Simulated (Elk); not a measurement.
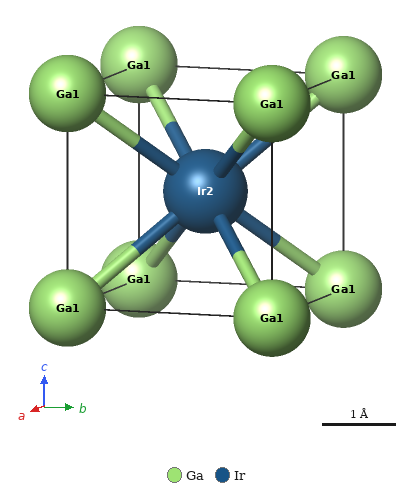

**Figure 1.** The structure (ball-and-stick view of the cell of the calculation, seen at an oblique angle; atoms are numbered from 1 in the order of the input).

GaIr: single-point calculation

- system: GaIr (Pm-3m, 2 atoms in the cell)
- method: DFT, PBEsol, all-electron APW+lo, Dirac cores, scalar-relativistic bands; ground state, no spin polarisation (Elk 11.2.3 (patched build))

The structure derives from an entry of the Crystallography Open Database.

**The input (elk.in)**
```
tasks
  0

xctype
  22

rgkmax
  7.5

gmaxvr
  14.0

lmaxapw
  9

lmaxo
  7

lmaxi
  2

nrmtscf
  1.5

lradstp
  4

nempty
  5

epspot
  1e-06

epsengy
  0.0001

maxscl
  150

swidth
  0.001

sppath
  './'

avec
  5.67673727838 0.00000000000 0.00000000000
  0.00000000000 5.67673727838 0.00000000000
  0.00000000000 0.00000000000 5.67673727838

atoms
  2
  'Ga.in'
  1
  0.000000000000 0.000000000000 0.000000000000   0.000 0.000 0.000
  'Ir.in'
  1
  0.500000000000 0.500000000000 0.500000000000   0.000 0.000 0.000

ngridk
  10 10 10
```

Machine: 1 thread of Intel Xeon (Granite Rapids), 64 GiB of memory available, shared host.

Run as:
```bash
OMP_NUM_THREADS=1 elk
```

**Standard output**
```
┌─────────────────────────────────┐
│ Elk code version 11.2.3 started │
└─────────────────────────────────┘

Info(readinput): the functional depends on the density's gradient
 twice the muffin-tin radial points are taken where nrmtscf is not given

┌──────────────────┐
│ Current task : 0 │
└──────────────────┘

Warning(gndstate): core states of species 1 leak from the muffin-tin :   0.3881651628E-02

Warning(gndstate): core states of species 2 leak from the muffin-tin :   0.1618555358E-02

┌──────────────────┐
│ Elk code stopped │
└──────────────────┘
```

**INFO.OUT (set-up, first and last loops)**
```
┌─────────────────────────┐
│ Elk code version 11.2.3 │
└─────────────────────────┘

All units are atomic (Hartree, Bohr, etc.)

┌─────────────────────────────────────────────────┐
│ Ground-state run starting from atomic densities │
└─────────────────────────────────────────────────┘

Lattice vectors :
   5.676737278       0.000000000       0.000000000
   0.000000000       5.676737278       0.000000000
   0.000000000       0.000000000       5.676737278

Reciprocal lattice vectors :
   1.106830385       0.000000000       0.000000000
   0.000000000       1.106830385       0.000000000
   0.000000000       0.000000000       1.106830385

Unit cell volume      :    182.9348237
Brillouin zone volume :    1.355948575

Muffin-tin inner radius fraction :   0.1000000000E-01

Nuclei treated as point charges

Species : 1 (Ga)
 parameters loaded from : Ga.in
 name : gallium
 nuclear charge    :   -31.00000000
 electronic charge :    31.00000000
 atomic mass :    127097.2539
 muffin-tin radius :    2.090000000
 number of radial points in muffin-tin :    749
 inner part over the whole radius :   0.9901008306E-02
 number on inner part of muffin-tin    :    533
 approximate nuclear radius :   0.7562051033E-04
 number of mesh points to nuclear radius :    270
 atomic positions (lattice), magnetic fields (Cartesian) :
  1 :   0.00000000  0.00000000  0.00000000    0.00000000  0.00000000  0.00000000

Species : 2 (Ir)
 parameters loaded from : Ir.in
 name : iridium
 nuclear charge    :   -77.00000000
 electronic charge :    77.00000000
 atomic mass :    350390.1562
 muffin-tin radius :    2.430000000
 number of radial points in muffin-tin :   1049
 inner part over the whole radius :   0.9835644274E-02
 number on inner part of muffin-tin    :    757
 approximate nuclear radius :   0.1024342351E-03
 number of mesh points to nuclear radius :    413
 atomic positions (lattice), magnetic fields (Cartesian) :
  1 :   0.50000000  0.50000000  0.50000000    0.00000000  0.00000000  0.00000000

Total number of atoms per unit cell :    2
Total muffin-tin volume :    98.34540498
 ratio of muffin-tin to unit cell volume :   0.5375980527

Spin treatment :
 spin-unpolarised

Number of Bravais lattice symmetries :   48
Number of crystal symmetries         :   48
Crystal has inversion symmetry
Real symmetric eigensolver will be used

k-point grid :     10    10    10
k-point offset :    0.000000000       0.000000000       0.000000000
k-point set is reduced with full crystal symmetry group
Total number of k-points :       56

Muffin-tin radius times maximum |G+k| :    7.500000000
 using average radius
Maximum |G+k| for APW functions       :    3.318584071
Maximum (1/2)|G+k|²                   :    5.506500117
Maximum |G| for potential and density :    14.00000000
Constant for pseudocharge density :    9
 order of it for each species :   16  16
 order of it for pair densities of each species (exact exchange by exxq0 0: 17) :    9  13
Radial integration step length :    4

G-vector grid sizes :     27    27    27
Number of G-vectors :     8385

Maximum angular momentum used for
 APW functions            :    9
 outer part of muffin-tin :    7
 inner part of muffin-tin :    2

Total nuclear charge    :   -108.0000000
Total core charge       :    66.00000000
Total valence charge    :    42.00000000
Total excess charge     :    0.000000000
Total electronic charge :    108.0000000

Effective Wigner radius, rₛ :   0.7394826810

Number of empty states         :     10
Total number of valence states :     32
Total number of core states    :     66

Third-order local-orbitals added for an l without core states : T
Total number of local-orbitals :     57

Exchange-correlation functional :     22     0     0
 PBEsol, Phys. Rev. Lett. 100, 136406 (2008)
 gradient requirement :    1
 generalised gradient approximation (GGA)

Smearing type :    3
 Fermi-Dirac
Smearing width :   0.1000000000E-02
Effective electronic temperature (K) :    315.7750248

Mixing type :    3
 Broyden mixing, J. Phys. A: Math. Gen. 17, L317 (1984)

Kohn-Sham potential initialised from atomic data

┌──────────────────────────────┐
│ Self-consistent loop started │
└──────────────────────────────┘

┌─────────────────┐
│ Loop number : 1 │
└─────────────────┘

Energies :
 Fermi                       :     0.31721436448657
 sum of occupied eigenvalues :     -12072.308450865
 electron kinetic            :      22322.209220925
 core electron kinetic       :      21425.315271951
 Coulomb                     :     -41700.431195527
 Coulomb potential           :     -33837.111436946
 nuclear-nuclear             :     -2059.0544183058
 electron-nuclear            :     -45496.043808349
 Hartree                     :      5854.6670311274
 Madelung                    :     -24781.875477054
 xc potential                :     -557.40623484345
 exchange                    :     -411.16715417200
 correlation                 :     -7.0383444499009
 electron entropic           :    -0.64945168523400E-04
 total energy                :     -19796.427538170

Charges :
 core                        :    66.00000000
 valence                     :    42.00000000
 interstitial                :    3.651337532
 muffin-tins (core leakage)
  species : 1 (Ga)
   atom 1                    :    28.98752290     (  0.4139684013E-02)
  species : 2 (Ir)
   atom 1                    :    75.36113957     (  0.1700874215E-02)
 total in muffin-tins        :    104.3486625
 total calculated charge     :    107.9933128
 total charge                :    108.0000000
 error                       :   0.6687215883E-02

[... loops left out ...]

┌──────────────────┐
│ Loop number : 16 │
└──────────────────┘

Energies :
 Fermi                       :     0.47775634359217
 sum of occupied eigenvalues :     -12059.140807847
 electron kinetic            :      22327.693491847
 core electron kinetic       :      21426.458814154
 Coulomb                     :     -41705.018068164
 Coulomb potential           :     -33836.060399712
 nuclear-nuclear             :     -2059.0544183058
 electron-nuclear            :     -45506.211106497
 Hartree                     :      5860.2474566382
 Madelung                    :     -24786.987868308
 xc potential                :     -550.77389998239
 exchange                    :     -411.41388663874
 correlation                 :     -7.0403250698279
 electron entropic           :    -0.63788504958461E-04
 total energy                :     -19795.778851814

Charges :
 core                        :    66.00000000
 valence                     :    42.00000000
 interstitial                :    3.607776423
 muffin-tins (core leakage)
  species : 1 (Ga)
   atom 1                    :    29.09044071     (  0.3881651628E-02)
  species : 2 (Ir)
   atom 1                    :    75.30178286     (  0.1618555358E-02)
 total in muffin-tins        :    104.3922236
 total calculated charge     :    107.9937140
 total charge                :    108.0000000
 error                       :   0.6285996754E-02

┌──────────────────────────────┐
│ Self-consistent loop stopped │
└──────────────────────────────┘

Warning : core states of species 1 leak from the muffin-tin :   0.3881651628E-02

Warning : core states of species 2 leak from the muffin-tin :   0.1618555358E-02

Wrote STATE.OUT
```

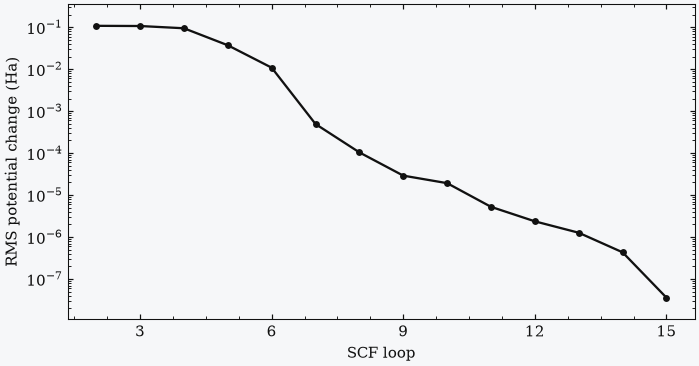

**Figure 2.** Convergence of the self-consistent field: RMS potential change against the SCF loop. The residual falls at every step.

**Key numbers**

| quantity | value |
| --- | --- |
| outcome | converged |
| space group (tolerance 0.01 Å) | Pm-3m (221) |
| total energy | −19795.778852 hartree |
| Fermi energy | 0.477756 hartree |
| wall time | 13 s |
| peak memory | 0.07 GiB |

**Remarks**

The program warns: core states of species 1 leak from the muffin-tin; core states of species 2 leak from the muffin-tin. Spin–orbit coupling is left out, which matters for Ir.
